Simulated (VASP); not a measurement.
# SiSnGe with optB86b-vdW: from relaxation to properties

Wanted: the relaxed cell of SiSnGe and its properties. The steps: rough relaxation of the start cell, relaxing cell and atoms (optB86b-vdW), second relaxation, density, ELF and potential (optB86b-vdW), bands along the symmetry lines (optB86b-vdW), density of states (optB86b-vdW), zone-centre phonons (optB86b-vdW), band structure (optB86b-vdW + SOC), total and projected DOS (optB86b-vdW), changed input and self-consistent run (optB86b-vdW), changed input. The cell is invented: it takes the structure of a Materials Project entry for SrSiGe (space group 187 there), with some of its atoms replaced by other elements, volume scaled by an estimate. It may not be a known or stable phase.

Calculated with VASP 6.6.1; optB86b-vdW; plane waves and PAW (Sn_d, Ge_d, Si), in the first sound run; inputs show where later runs differ.

### Step 1. The starting structure

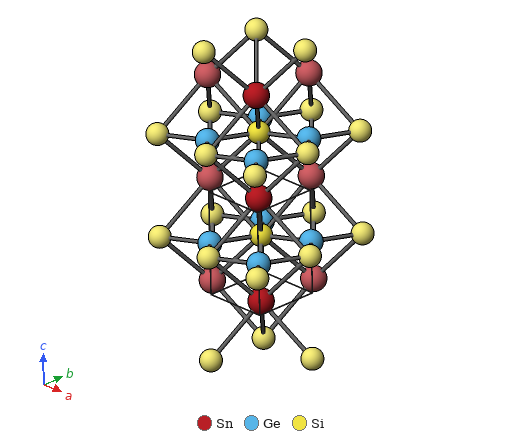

The starting structure, seen slightly off an axis (tin red, germanium blue, silicon yellow). 1×1×2 cells are drawn. Some periodic images of atoms are drawn too.

Coordinates:

```cif
data_structure
_symmetry_space_group_name_H-M 'P-6m2'
_symmetry_Int_Tables_number 187
_cell_length_a 4.3070
_cell_length_b 4.3070
_cell_length_c 4.5030
_cell_angle_alpha 90.000
_cell_angle_beta 90.000
_cell_angle_gamma 120.000
_cell_volume 72.34
loop_
_atom_site_label
_atom_site_type_symbol
_atom_site_symmetry_multiplicity
_atom_site_Wyckoff_symbol
_atom_site_fract_x
_atom_site_fract_y
_atom_site_fract_z
_atom_site_occupancy
Sn1 Sn 1 e 0.66667 0.33333 0.00000 1
Ge1 Ge 1 b 0.00000 0.00000 0.50000 1
Si1 Si 1 d 0.33333 0.66667 0.50000 1
```

### Step 2. Rough relaxation of the start cell

The start is only an estimate, so a cheap relaxation brings it near a minimum before any careful run. optB86b-vdW pairs nonlocal correlation with a less repulsive exchange of B86b form. LUSE_VDW switches on a nonlocal correlation term for dispersion.

File INCAR:

```
SYSTEM = SiSnGe
PREC = Normal
ENCUT = 410
EDIFF = 1E-05
NELM = 60
ISMEAR = 0
SIGMA = 0.05
LREAL = .FALSE.
ALGO = Fast
GGA = MK
AGGAC = 0
LUSE_VDW = .TRUE.
PARAM1 = 0.1234
PARAM2 = 1
LASPH = .TRUE.
NBANDS = 22
LORBIT = 11
LWAVE = .FALSE.
LCHARG = .FALSE.
IBRION = 2
NSW = 40
ISIF = 3
EDIFFG = -0.04
```

File POSCAR:

```
SiSnGe
1.0
    4.3069660000      0.0000000000      0.0000000000
   -2.1534830000      3.7299420000      0.0000000000
    0.0000000000      0.0000000000      4.5030370000
Sn Ge Si
1 1 1
Direct
    0.6666666700      0.3333333300      0.0000000000
    0.0000000000      0.0000000000      0.5000000000
    0.3333333300      0.6666666700      0.5000000000
```

File KPOINTS:

```
Automatic mesh
0
Gamma
5 5 4
0 0 0
```

The projector-augmented-wave data sets are Sn_d, Ge_d and Si (PBE family, release 64).

Command:

```
mpirun -np 1 vasp_std
```

Output:

```text
[banner, memory and clock lines left out]
running    1 mpi-ranks, on    1 nodes
 distrk:  each k-point on    1 cores,    1 groups
 distr:  one band on    1 cores,    1 groups

 POSCAR found type information on POSCAR SnGeSi
 POSCAR found :  3 types and       3 ions
|                                                                             |
|               ----> ADVICE to this user running VASP <----                  |
|                                                                             |
|     You have switched on vdW-DFT.                                           |
|     This routine was written and supplied by Jiri Klimes. We recommend      |
|     that you carefully read and cite the following publications:            |
|       J. Klimes, D.R. Bowler, A. Michelides                                 |
|          J. Phys.: Cond Matt. 22 022201 (2010)                              |
|       J. Klimes, D.R. Bowler, A. Michelides                                 |
|          Phys. Rev. B. 83, 195131 (2011)                                    |
|     and references therein.                                                 |
|                                                                             |

|                                                                             |
|               ----> ADVICE to this user running VASP <----                  |
|                                                                             |
|     You enforced a specific xc type in the INCAR file but a different       |
|     [... a line on the potential file left out ...]
|     I HOPE YOU KNOW WHAT YOU ARE DOING!                                     |
|                                                                             |

 LDA part: xc-table for (Slater+PW92), standard interpolation
 POSCAR, INCAR and KPOINTS ok, starting setup
 FFT: planning ... GRIDC
 FFT: planning ... GRID_SOFT
 FFT: planning ... GRID
 WAVECAR not read
 entering main loop
       N       E                     dE             d eps       ncg     rms          rms(c)
DAV:   1     0.231130109692E+03    0.23113E+03   -0.14326E+04   714   0.245E+03
DAV:   2     0.278399020549E+02   -0.20329E+03   -0.19622E+03   678   0.544E+02
DAV:   3    -0.389419414542E+01   -0.31734E+02   -0.31331E+02   798   0.153E+02
DAV:   4    -0.516872502092E+01   -0.12745E+01   -0.12726E+01   738   0.344E+01
DAV:   5    -0.520074975473E+01   -0.32025E-01   -0.32023E-01   874   0.592E+00    0.298E+00
RMM:   6    -0.501298400025E+01    0.18777E+00   -0.19504E-01   748   0.276E+00    0.166E+00
RMM:   7    -0.499629217532E+01    0.16692E-01   -0.78382E-02   745   0.166E+00    0.615E-01
RMM:   8    -0.499963210624E+01   -0.33399E-02   -0.33416E-02   721   0.159E+00    0.280E-01
RMM:   9    -0.499271853896E+01    0.69136E-02   -0.10465E-02   815   0.832E-01    0.698E-02
RMM:  10    -0.499300842949E+01   -0.28989E-03   -0.28591E-03   881   0.374E-01    0.604E-02
RMM:  11    -0.499303023152E+01   -0.21802E-04   -0.74140E-04   766   0.198E-01    0.323E-02
RMM:  12    -0.499296644388E+01    0.63788E-04   -0.21840E-04   714   0.109E-01    0.135E-02
RMM:  13    -0.499297387228E+01   -0.74284E-05   -0.80197E-05   662   0.608E-02
   1 F= -.49929739E+01 E0= -.49906853E+01  d E =-.499297E+01
 curvature:   0.00 expect dE= 0.000E+00 dE for cont linesearch  0.000E+00
 trial: gam= 0.00000 g(F)=  0.577E-44 g(S)=  0.851E-01 ort = 0.000E+00 (trialstep = 0.100E+01)
 search vector abs. value=  0.851E-01
 bond charge predicted
       N       E                     dE             d eps       ncg     rms          rms(c)
DAV:   1    -0.629721710456E+01   -0.13043E+01   -0.21370E+01   816   0.670E+01    0.634E+00
RMM:   2    -0.530334287434E+01    0.99387E+00   -0.17263E+00   745   0.168E+01    0.302E+00
RMM:   3    -0.505570192923E+01    0.24764E+00   -0.60294E-01   751   0.893E+00    0.668E-01
RMM:   4    -0.504363041153E+01    0.12072E-01   -0.82790E-02   819   0.276E+00    0.315E-01
RMM:   5    -0.504511071528E+01   -0.14803E-02   -0.24721E-02   857   0.140E+00    0.172E-01
RMM:   6    -0.504585239914E+01   -0.74168E-03   -0.80849E-03   885   0.736E-01    0.782E-02
RMM:   7    -0.504614207678E+01   -0.28968E-03   -0.31254E-03   909   0.392E-01    0.169E-02
RMM:   8    -0.504627363488E+01   -0.13156E-03   -0.15327E-03   771   0.231E-01    0.208E-02
RMM:   9    -0.504633470804E+01   -0.61073E-04   -0.69580E-04   634   0.149E-01    0.141E-02
RMM:  10    -0.504637580320E+01   -0.41095E-04   -0.41939E-04   596   0.113E-01    0.336E-02
RMM:  11    -0.504638835740E+01   -0.12554E-04   -0.18282E-04   585   0.840E-02    0.173E-02
RMM:  12    -0.504639470897E+01   -0.63516E-05   -0.94326E-05   557   0.529E-02
   2 F= -.50463947E+01 E0= -.50439288E+01  d E =-.534208E-01
[... from here on, the cycles between the ionic steps are left out ...]
   3 F= -.50495087E+01 E0= -.50474763E+01  d E =-.565349E-01
   4 F= -.50495142E+01 E0= -.50474703E+01  d E =-.565403E-01
   5 F= -.50598569E+01 E0= -.50582008E+01  d E =-.103427E-01
   6 F= -.50598587E+01 E0= -.50582026E+01  d E =-.103445E-01
   7 F= -.50651177E+01 E0= -.50634622E+01  d E =-.525905E-02
   8 F= -.50653370E+01 E0= -.50636815E+01  d E =-.547834E-02
   9 F= -.50653283E+01 E0= -.50636727E+01  d E =-.546956E-02
 curvature:  -0.58 expect dE=-0.371E-03 dE for cont linesearch -0.286E-05
 ZBRENT: accuracy reached
 trial: gam=-0.08763 g(F)=  0.725E-44 g(S)=  0.636E-03 ort = 0.307E-03 (trialstep = 0.100E+01)
 search vector abs. value=  0.730E-03
 bond charge predicted
       N       E                     dE             d eps       ncg     rms          rms(c)
DAV:   1    -0.506915539722E+01   -0.38274E-02   -0.79036E-02   768   0.334E+00    0.349E-01
RMM:   2    -0.506668297866E+01    0.24724E-02   -0.38037E-03   754   0.759E-01    0.198E-01
RMM:   3    -0.506563154058E+01    0.10514E-02   -0.16267E-03   748   0.466E-01    0.331E-02
RMM:   4    -0.506561072865E+01    0.20812E-04   -0.30754E-04   823   0.182E-01    0.892E-03
RMM:   5    -0.506561982438E+01   -0.90957E-05   -0.10339E-04   807   0.898E-02    0.814E-03
RMM:   6    -0.506561992283E+01   -0.98442E-07   -0.19271E-05   512   0.460E-02
  10 F= -.50656199E+01 E0= -.50639643E+01  d E =-.291659E-03
 trial-energy change:   -0.000292  1 .order   -0.000299   -0.000611    0.000014
 step:   0.9811(harm=  0.9811)  dis= 0.00000  next Energy=    -5.065627 (dE=-0.299E-03)
 reached required accuracy - stopping structural energy minimisation
```

Run time: 4.6 min. Hardware: 1 MPI rank of AMD EPYC 7R43, shared host; peak memory 0.24 GiB.

The logs omit lines about the potential files and the build; timing stands in the text.

OUTCAR, selected parts (step 2):

```text
ion  position               nearest neighbor table
   1  0.667  0.333  0.000-   3 3.35   3 3.35   3 3.35   3 3.35   3 3.35   3 3.35
   2  0.000  0.000  0.500-   3 2.49   3 2.49   3 2.49
   3  0.333  0.667  0.500-   2 2.49   2 2.49   2 2.49   1 3.35   1 3.35   1 3.35   1 3.35   1 3.35
                             1 3.35

  LATTYP: Found a hexagonal cell.
 ALAT       =     4.3069660000
 C/A-ratio  =     1.0455241578

 Subroutine GETGRP returns: Found 12 space group operations
 (whereof 12 operations were pure point group operations)

The static configuration has the point symmetry D_3h.

 Found     15 irreducible k-points:

   k-points           NKPTS =     15   k-points in BZ     NKDIM =     15   number of bands    NBANDS=     22

   dimension x,y,z NGX =    24 NGY =   24 NGZ =   24
   dimension x,y,z NGXF=    48 NGYF=   48 NGZF=   48

   ENCUT  =  410.0 eV  30.13 Ry    5.49 a.u.   7.11  7.11  7.43*2*pi/ulx,y,z

   NELECT =      32.0000    total number of electrons

 k-points in reciprocal lattice and weights: Automatic mesh
   0.00000000  0.00000000  0.00000000       0.010
   0.20000000  0.00000000  0.00000000       0.060
   0.40000000  0.00000000  0.00000000       0.060
   0.20000000  0.20000000  0.00000000       0.060
   0.40000000  0.20000000  0.00000000       0.060
   0.00000000  0.00000000  0.25000000       0.020
   0.20000000  0.00000000  0.25000000       0.120
   0.40000000  0.00000000  0.25000000       0.120
   0.20000000  0.20000000  0.25000000       0.120
[...]
0.20000000  0.20000000  0.50000000       0.060
   0.40000000  0.20000000  0.50000000       0.060

 average (electrostatic) potential at core
       1-100.2956       2 -72.4026       3 -83.2224

 E-fermi :   7.2167

 k-point     1 :       0.0000    0.0000    0.0000
  band No.  band energies     occupation
    ...
     14       4.6822      2.00000
     15       4.6822      2.00000
     16       5.3851      2.00000
     17       6.9970      2.00000
     18       6.9970      2.00000
     19      10.5858      0.00000
     20      11.8014      0.00000
     21      12.6628      0.00000
     22      12.9106      0.00000

 k-point     2 :       0.2000    0.0000    0.0000
  band No.  band energies     occupation
    ...
     12       0.9124      2.00000
     13       2.1027      2.00000
     14       3.3363      2.00000
     15       3.7840      2.00000
     16       6.0929      2.00000
     17       8.4544      0.00000
     18       8.5975      0.00000
     19       9.9367      0.00000
     20      11.2744      0.00000
     21      11.3772      0.00000
    ...

 k-point     3 :       0.4000    0.0000    0.0000
  band No.  band energies     occupation
    ...
     13       1.8160      2.00000
     14       2.9901      2.00000
     15       4.7640      2.00000
     16       6.2389      2.00000
     17       7.0616      1.99999
     18       7.9444      0.00000
     19       9.7932      0.00000
     20      10.4322      0.00000
     21      12.9830      0.00000
     22      13.4106      0.00000

Total vdW correction in eV:      5.4533233

  Total        0.0241860      0.0241860      0.0619717      0.0000000      0.0000000      0.0000000
  in kB        0.5711865      0.5711866      1.4635455      0.0000000      0.0000000      0.0000000
  external PRESSURE =       0.8686395 kB  Pullay stress =       0.0000000 kB

  energy-cutoff  :      410.00
  volume of cell :       67.84
      direct lattice vectors                 reciprocal lattice vectors
     4.151571839 -0.000000000 -0.000000000     0.240872623  0.139067873 -0.000000000
    -2.075785920  3.595366706  0.000000000     0.000000000  0.278135746  0.000000000
     0.000000000 -0.000000000  4.545082502     0.000000000 -0.000000000  0.220018008

 POSITION                                       TOTAL-FORCE (eV/Angst)
 -----------------------------------------------------------------------------------
      2.07579      1.19846      0.00000         0.000000      0.000000     -0.000000
     -2.07579      3.59537      2.27254        -0.000000     -0.000000      0.000000
     -0.00000      2.39691      2.27254        -0.000000      0.000000      0.000000
 -----------------------------------------------------------------------------------
    total drift:                               -0.000021      0.000013      0.000000

  FREE ENERGIE OF THE ION-ELECTRON SYSTEM (eV)
  ---------------------------------------------------
  free  energy   TOTEN  =        -5.0656199228 eV

  energy  without entropy=       -5.0623087659  energy(sigma->0) =       -5.06396434

Total vdW correction in eV:      5.4533050

 reached required accuracy - stopping structural energy minimisation

 total charge
# of ion       s       p       d       tot
------------------------------------------
    1        1.324   0.774   9.971  12.070
    2        1.199   1.152  10.046  12.396
    3        0.830   0.769   0.000   1.600
--------------------------------------------------
tot          3.354   2.695  20.017  26.066

[... 3 further parts left out ...]
```

CONTCAR:

```
SiSnGe
   1.00000000000000
     4.1515718391277687   -0.0000000000000000   -0.0000000000000000
    -2.0757859195638844    3.5953667057621188    0.0000000000000000
     0.0000000000000000   -0.0000000000000000    4.5450825019552479
  Sn              Ge              Si
     1     1     1
Direct
     0.6666666699999979    0.3333333300000021    0.0000000000000000
     0.0000000000000000    1.0000000000000000    0.5000000000000000
     0.3333333300000021    0.6666666699999979    0.5000000000000000
```

The k-mesh is coarse for a metal. This relaxation is a rough one on cheap settings, only to bring the start near its minimum. The PAW data sets were made with PBE, which is usual practice but a small mismatch for other functionals. The run keeps the 12 symmetry operations of its start, so it cannot find a distortion of lower symmetry.

Relaxation path:

| step | energy less that of the first step (eV) | largest force (eV/Å) | pressure (GPa) | volume (Å³) |
| --- | --- | --- | --- | --- |
| 1 | 0.0000 | 0.0000 | -2.85 | 72.34 |
| 2 | -0.0534 | 0.0000 | -0.35 | 67.93 |
| 3 | -0.0565 | 0.0000 | 0.52 | 66.73 |
| 4 | -0.0565 | 0.0000 | 0.10 | 66.95 |
| 5 | -0.0669 | 0.0000 | 1.16 | 66.51 |
| 6 | -0.0669 | 0.0000 | 1.25 | 66.50 |
| 7 | -0.0721 | 0.0000 | -0.10 | 68.03 |
| 8 | -0.0724 | 0.0000 | 0.15 | 67.71 |
| 9 | -0.0724 | 0.0000 | 0.21 | 67.69 |
| 10 | -0.0726 | 0.0000 | 0.09 | 67.84 |

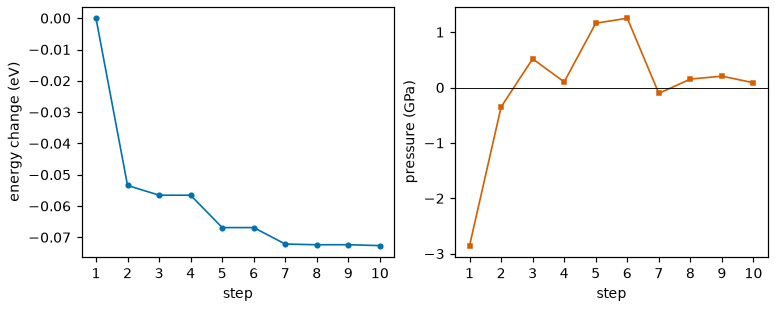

Energy and pressure along the relaxation.

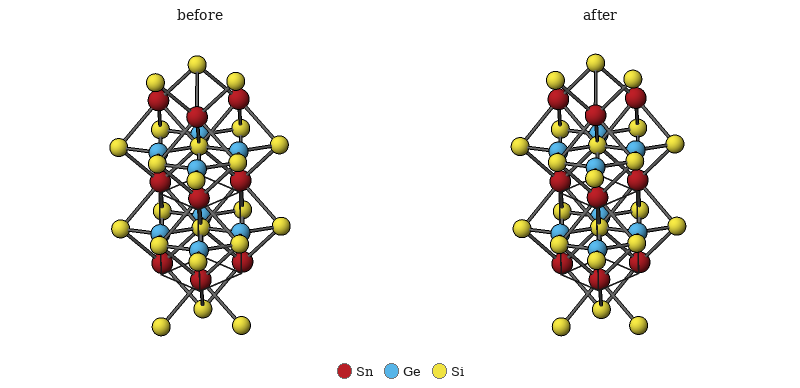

Before and after, at one scale.

| conventional cell, symmetrised | before | after | change |
| --- | --- | --- | --- |
| a (Å) | 4.307 | 4.152 | -3.6 % |
| b (Å) | 4.307 | 4.152 | -3.6 % |
| c (Å) | 4.503 | 4.545 | +0.9 % |
| volume (Å³/atom) | 24.11 | 22.61 | -6.2 % |

Final coordinates:

```xyz
3
Lattice="4.1516 0.0000 0.0000 -2.0758 3.5954 0.0000 0.0000 0.0000 4.5451" Properties=species:S:1:pos:R:3 pbc="T T T"
Sn    2.0758    1.1985    0.0000
Ge    0.0000    0.0000    2.2725
Si    0.0000    2.3969    2.2725
```

This step gave:

```
electrons                       : 32
bands                           : 22
irreducible k-points            : 15
symmetry operations             : 12
free energy (TOTEN)             : -5.066 eV
energy at zero smearing         : -5.064 eV
Fermi energy                    : 7.217 eV
pressure                        : 0.08686 GPa
metallic                        : yes
SCF cycles over all ionic steps : 76
```

It ends with forces that vanish by symmetry and a pressure of 0.09 GPa.

(Continued in part 2 of 6.)

[Lines on the potential files, build, host, timing and source positions are cut from VASP's logs without a mark.]

[Logs are printed without paths, hosts, clocks, repeated set-up lines and the standing remarks that a program may print on its own settings, such as how far it seeks lower states.]

[Hosts, paths, dates, database ids (printed as entryN), source tags and the programs' standing remarks are cut or masked in the printed files.]

[A measured line is paired with the nearest computed mode of its activity, which favours agreement.]

[In band tables of VASP the shares of atoms and orbitals are scaled to a sum of 1 inside the atoms' spheres.]
